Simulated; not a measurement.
## Single-point calculation of LaNiSi

- system: LaNiSi (I4₁md, 6 atoms in the cell)
- method: DFT, r2SCAN, plane waves, PAW, no spin polarisation

The structure derives from a Materials Project entry. Figures and captions count atoms from 1; the log counts them from 0 in places.

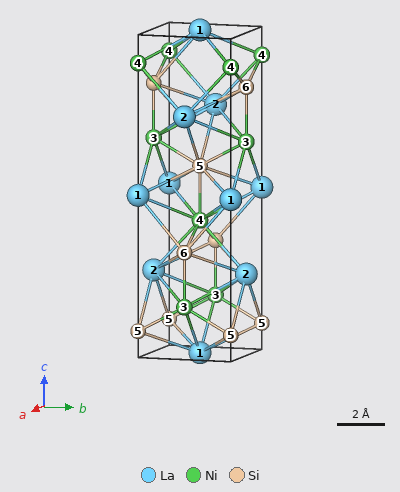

The input geometry (ball-and-stick view of the cell 2 times as large as that of the calculation, set on its symmetry axes, seen slightly off an axis; atoms are numbered from 1 in the order of the input). An atom can appear more than once, as a periodic image. Near neighbours in the periodic cell (some may lie outside the picture): La has 6 Ni at 3.06 to 3.22 Å and 6 Si at 3.16 to 3.17 Å; Ni has 6 La at 3.06 to 3.22 Å and 3 Si at 2.36 to 2.38 Å; Si has 6 La at 3.16 to 3.17 Å and 3 Ni at 2.36 to 2.38 Å.

### Input file
```yaml
crystal:
  lattice:
    - [-2.0948789402, 2.0948789402, 6.9833127272]
    - [2.0948789402, -2.0948789402, 6.9833127272]
    - [2.0948789402, 2.0948789402, -6.9833127272]
  atoms:
    - { symbol: La, position: [0.5023569502, 0.5023569502, 0.0] }
    - { symbol: La, position: [0.2523569502, 0.7523569502, 0.5] }
    - { symbol: Ni, position: [0.6623090448, 0.1623090448, 0.5] }
    - { symbol: Ni, position: [0.9123090448, 0.9123090448, 0.0] }
    - { symbol: Si, position: [0.0816101949, 0.0816101949, 0.0] }
    - { symbol: Si, position: [0.8316101949, 0.3316101949, 0.5] }
basis:
  ecutwfc: 500
kpoints:
  mp_grid: { grid: [10, 10, 10] }
hamiltonian:
  xc: r2scan
scf:
  occupations: { method: gaussian, width: 0.3 }
  mixing: { preconditioner: resta }
output:
  forces: true
  eigenvalues: true
  stress: true
```

Run as:
```bash
dft run input.yaml --threads 8 --pin off --max-ram 14336MiB --backend cpu --events-out ev --progress --plain --runs-dir out
```

### What the program printed
```
basis.fft_grid_basis auto: the FFT boxes are laid along the combinations [[1, 0, 1], [0, 1, 1], [0, 0, 1]] of the cell's own vectors, 4.190, 4.190 and 7.586 Å long. The dense box has 32×32×60 points. Along the cell's own vectors, as sized, it would have 60×60×60, 3.52 times as many. Of the 8 symmetry operations that the crystal satisfies within crystal.symmetry.tolerance (time reversal apart; of a slab, those that keep its plane) the dense box along the cell's own vectors carries 8, and the one as laid loses 6 of those. basis.fft_grid_basis: typed keeps the cell's own vectors: state it where this run's energies or levels are differenced outside the engine with another run's, or held beside a run that keeps those vectors.
Engine: dft, x86_64-unknown-linux-gnu
Pseudopotentials: kind: paw
Pseudopotential: La, paw, valence charge 11, recommended cutoff 500 eV (meta_gga), La.paw
Pseudopotential: Ni, paw, valence charge 18, recommended cutoff 500 eV (meta_gga), Ni.paw
Pseudopotential: Si, paw, valence charge 4, recommended cutoff 500 eV (meta_gga), Si.paw
Functional definition: r2SCAN
  parameter k0 = 0.174
  parameter k1 = 0.065
  parameter a1 = 4.9479
  exchange = r2scan_x(k0 = k0, k1 = k1, a1 = a1)
  correlation = r2scan_c
Crystal: 6 atoms, lattice volume = 122.586 Å³
Basis set: ecut = 500 eV, 3129 PW (Γ), FFT grids on a1+a3, a2+a3, a3, exchange–correlation on 128×128×240 points (64 copies of the dense FFT grid, shifted against one another)
Bands: 40, of which v1, the nominal top of the filled ones, is band 33 counted from 1 (32 counted from 0)
Symmetry: 8 space group operations
Space group: I41md (ITA 109), of the structure as read, at distance tolerance 5.0e-5 Å
k-points: 102 of 1000 (time reversal used)
Non-local potential: La, projectors of the file, l = 0: 3, l = 1: 2, l = 2: 2, l = 3: 3
Non-local potential: Ni, projectors of the file, l = 0: 3, l = 1: 2, l = 2: 3, l = 3: 1
Non-local potential: Si, projectors of the file, l = 0: 2, l = 1: 2, l = 2: 2
PAW form: soft (Blöchl's): semilocal exchange-correlation on the pseudo side does not see the compensation charge
PAW frozen core: La, regenerated for the run's functional (the file was generated under x = pbe(κ = 0.804, μ = 0.2195149727645171), c = pbe(β = 0.06672455060314922))
PAW frozen core: Ni, regenerated for the run's functional (the file was generated under x = pbe(κ = 0.804, μ = 0.2195149727645171), c = pbe(β = 0.06672455060314922))
PAW frozen core: Si, regenerated for the run's functional (the file was generated under x = pbe(κ = 0.804, μ = 0.2195149727645171), c = pbe(β = 0.06672455060314922))
PAW one-centre angular grid: La, 974 points (default); XC on 160 Gauss nodes
PAW one-centre angular grid: Ni, 590 points (default); XC on 160 Gauss nodes
PAW one-centre angular grid: Si, 302 points (default); XC on 160 Gauss nodes
Initial density: superposition of atomic densities (neutral atoms: chi_scale 0, normalization atom), corrected by the library's trained network
Initial wavefunctions: pseudopotential atomic-orbital guess
Functional: x = r2scan, c = r2scan; τ floored in thin density (d = 2e-4 eV/Å³)
SCF iter   1: F=—  HF=-25502.492969 eV  |F-HF|=—  |Δ(HF+E_count)|=         —  Δρ=3.76e-2  dr2=1.68e0  dr2_τ=1.21e-1  ethr=1.77e-3  ⟨swp⟩=5.5  Hψ=16378  notcnv=0
preconditioner: resta → none: no Penn estimate of ε∞ (the spectrum reads as a metal's), so the residual is mixed unfiltered; type scf.mixing.eps_inf to filter at a value of your own  [metal: Δε(μ)=0.005 eV  Ē_g=8.311 eV  σ=0.300 eV  W_gap=0.01  ℏωp=22.7 eV]
SCF iter   2: F=—  HF=-25505.858289 eV  |F-HF|=—  |Δ(HF+E_count)|=    3.37e0  Δρ=2.36e-1  dr2=5.91e1  dr2_τ=2.91e-1  ethr=1.77e-3  ⟨swp⟩=5.9  Hψ=12341  notcnv=0  defer=27  recentre
SCF iter   3: F=—  HF=-25502.619842 eV  |F-HF|=—  |Δ(HF+E_count)|=    3.24e0  Δρ=2.10e-2  dr2=5.21e-1  dr2_τ=3.58e-3  ethr=1.77e-3  ⟨swp⟩=4.3  Hψ=11473  notcnv=0
SCF iter   4: F=—  HF=-25502.574631 eV  |F-HF|=—  |Δ(HF+E_count)|=   4.52e-2  Δρ=2.51e-3  dr2=3.74e-3  dr2_τ=1.94e-4  ethr=7.89e-4  ⟨swp⟩=3.2  Hψ=6506  notcnv=0  defer=21
SCF iter   5: F=—  HF=-25502.577798 eV  |F-HF|=—  |Δ(HF+E_count)|=   3.17e-3  Δρ=5.05e-3  dr2=3.05e-2  dr2_τ=2.56e-4  ethr=5.67e-6  ⟨swp⟩=2.3  Hψ=7186  notcnv=0  defer=21
SCF iter   6: F=—  HF=-25502.577190 eV  |F-HF|=—  |Δ(HF+E_count)|=   6.08e-4  Δρ=5.21e-3  dr2=3.07e-2  dr2_τ=2.68e-4  ethr=5.67e-6  ⟨swp⟩=3.4  Hψ=8859  notcnv=0  defer=21
SCF iter   7: F=—  HF=-25502.575020 eV  |F-HF|=—  |Δ(HF+E_count)|=   2.17e-3  Δρ=1.97e-3  dr2=4.32e-3  dr2_τ=2.73e-5  ethr=5.67e-6  ⟨swp⟩=2.0  Hψ=5646  notcnv=0  defer=21
SCF iter   8: F=—  HF=-25502.574737 eV  |F-HF|=—  |Δ(HF+E_count)|=   2.84e-4  Δρ=2.34e-4  dr2=5.73e-5  dr2_τ=1.07e-6  ethr=5.67e-6  ⟨swp⟩=2.1  Hψ=5024  notcnv=0  defer=21
SCF iter   9: F=—  HF=-25502.574745 eV  |F-HF|=—  |Δ(HF+E_count)|=   8.62e-6  Δρ=8.02e-5  dr2=9.43e-6  dr2_τ=1.16e-7  ethr=8.68e-8  ⟨swp⟩=2.0  Hψ=6083  notcnv=0  defer=21
SCF iter  10: F=—  HF=-25502.574744 eV  |F-HF|=—  |Δ(HF+E_count)|=   6.95e-7  Δρ=1.25e-5  dr2=2.55e-7  dr2_τ=3.21e-9  ethr=1.43e-8  ⟨swp⟩=2.2  Hψ=6339  notcnv=0  defer=21
SCF iter  11: F=-25502.574744 eV  HF=-25502.574744 eV  |F-HF|=1.14e-9  |Δ(HF+E_count)|=   1.21e-8  Δρ=2.53e-6  dr2=8.58e-9  dr2_τ=4.43e-10  ethr=1.52e-10  ⟨swp⟩=11.8  Hψ=20609  notcnv=0
SCF 1 converged in 11 iterations: F = -25502.574744 eV  dr2 = 8.58e-9
  greatest PAW one-centre occupation: 1.001 electrons in one spin orbital (limit 2), on the Ni atom at site 3 (counted from 0), in its partial waves of l = 1
```

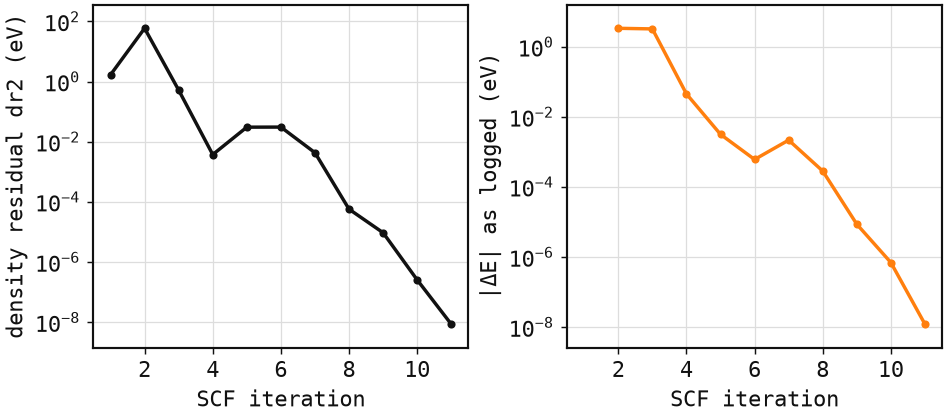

Convergence of the self-consistent field: density residual dr2 and size of the energy change against the SCF iteration. The residual falls unevenly and jumps up by a factor of two or more 2 times on the way down.

```
SCF converged after 11 iterations
Free energy (F): -25502.574744 eV
Harris-Foulkes:  -25502.574744 eV  (|F-HF|=1.14e-9)
Internal energy: -25502.379670 eV  (E = F + TS)
E sigma→0 (E₀):  -25502.477207 eV
Entropy (-TS):   -0.195074 eV (-32.512 meV/atom)
Fermi energy:    11.919265 eV
--- Per-component energies (eV) ---
  E_band       = -849.965618
  E_kinetic    = 1035.248535
  E_local      = -10640.804833  (includes V_loc(G=0)·N_el)
  E_nonlocal   = 1520.666061
  E_hartree    = 4556.803303
  E_xc         = -526.157147
  E_vxc        = -656.206999  (∫ρ·V_xc dr)
  E_paw        = -15206.901168  (= ΣΔE_a)
  E_vpaw       = -1260.359946  (= ΣTr[D̂ρ^β])
  E_aug_tail   = 0.000501  (compensation charges beyond the density's cutoff)
  E_vtau       = 37.883736  (kinetic-family band-sum trace: ∫τ·v_τ [+ j·A + Jᵃ·Aᵃ] dr)
  E_ewald      = -6240.618943
  E_core_change = -0.615978  (= ΣΔE_core)
  E_smearing   = -0.195074  (= −TS)
  E_closure    = -0.000000  (closes the sum)
  Σ components = -25502.574744   (vs F -25502.574744, Δ=0.00e0)
--- Forces (eV/Å), atoms counted from 1 ---
  atom   1  La    -0.00000000    -0.00000000    -0.03537240
  atom   2  La    -0.00000000     0.00000000    -0.03537240
  atom   3  Ni     0.00000000     0.00000000    -0.01606223
  atom   4  Ni     0.00000000    -0.00000000    -0.01606223
  atom   5  Si     0.00000000     0.00000000     0.05142016
  atom   6  Si     0.00000000    -0.00000000     0.05142016
  max |Σ_I F_I| component: 2.89e-5 eV/Å
--- Stress (GPa, compression-positive) ---
        0.176616       0.000000      -0.000000
        0.000000       0.176616       0.000000
       -0.000000       0.000000      -0.248773
  P = ⅓ Tr σ = 0.0348 GPa (0.348 kbar)
--- Band table (eV; the first three rows and the last of 102) ---
  k-point 0: bands = ["-94.6786", "-94.6786", "-53.6573", "-53.6570", "-53.6299", "-53.6299", "-53.5190", "-53.5190", "-21.3833", "-21.3243", "-5.1705", "-4.6100", "-4.6100", "-4.5636", "-4.5636", "-4.5027", "2.7424", "4.5811", "7.4403", "8.7624", "9.2770", "9.2770", "9.6656", "9.7716", "9.9214", "9.9214", "10.0050", "10.2114", "10.3499", "11.5046", "11.5046", "12.1541", "12.1541", "12.2674", "12.6667", "12.7238", "14.3222", "14.3634", "14.4646", "14.5019"]
  k-point 1: bands = ["-94.6786", "-94.6785", "-53.6572", "-53.6570", "-53.6299", "-53.6299", "-53.5190", "-53.5190", "-21.3776", "-21.3218", "-5.1415", "-4.6579", "-4.6437", "-4.6188", "-4.5941", "-4.4921", "2.9651", "4.6059", "7.5696", "8.8215", "9.1465", "9.1792", "9.6383", "9.7050", "9.8874", "9.9538", "10.1571", "10.1814", "10.2717", "11.0788", "11.2899", "11.7862", "11.9725", "12.7301", "12.9717", "12.9914", "14.0083", "14.2066", "14.3657", "14.5664"]
  k-point 2: bands = ["-94.6786", "-94.6785", "-53.6572", "-53.6570", "-53.6300", "-53.6300", "-53.5190", "-53.5190", "-21.3625", "-21.3158", "-5.0675", "-4.7625", "-4.7334", "-4.7236", "-4.6670", "-4.4934", "3.4906", "4.6119", "7.8103", "8.8669", "8.9824", "9.0460", "9.3958", "9.5976", "9.9752", "9.9961", "10.0837", "10.1448", "10.3408", "10.7649", "10.7654", "11.3137", "11.9906", "12.6020", "13.3247", "13.7319", "13.8178", "13.8941", "13.9861", "14.5141"]
  k-point 101: bands = ["-94.6786", "-94.6786", "-53.6571", "-53.6571", "-53.6299", "-53.6299", "-53.5190", "-53.5190", "-21.3540", "-21.3540", "-4.8547", "-4.8547", "-4.6547", "-4.6547", "-4.5174", "-4.5174", "3.5441", "3.5441", "8.3604", "8.3604", "9.1062", "9.1062", "9.7359", "9.7359", "10.1013", "10.1013", "10.1064", "10.1064", "10.8503", "10.8503", "11.5745", "11.5745", "12.0899", "12.0899", "12.4891", "12.4891", "14.4256", "14.4256", "14.5616", "14.5616"]
```

### Results in brief

| quantity | value |
| --- | --- |
| outcome | converged |
| space group (tolerance 0.01 Å) | I4₁md (109) |
| electrons treated | 66 |
| free energy | −25502.5747 eV |
| Fermi energy | 11.919 eV |
| gap on the k-point mesh | none (metallic) |
| pressure | 0.03 GPa |
| largest force (length of the vector) | 0.051 eV/Å |
| hardware | 8 threads of Intel Xeon (Sapphire Rapids), 32 GiB of memory available, shared host |
| wall time | 14 s (CPU time 1.7 min) |
| peak memory | 1.1 GiB |

### Notes

Settings chosen away from the usual ones: scf.mixing.preconditioner set to resta; scf.occupations.width set to 0.3 (from 0.05). These settings are looser than, or depart from, a standard set-up, so the numbers are not reference values for this system. The run has no spin polarisation, so a magnetic state may lie lower.
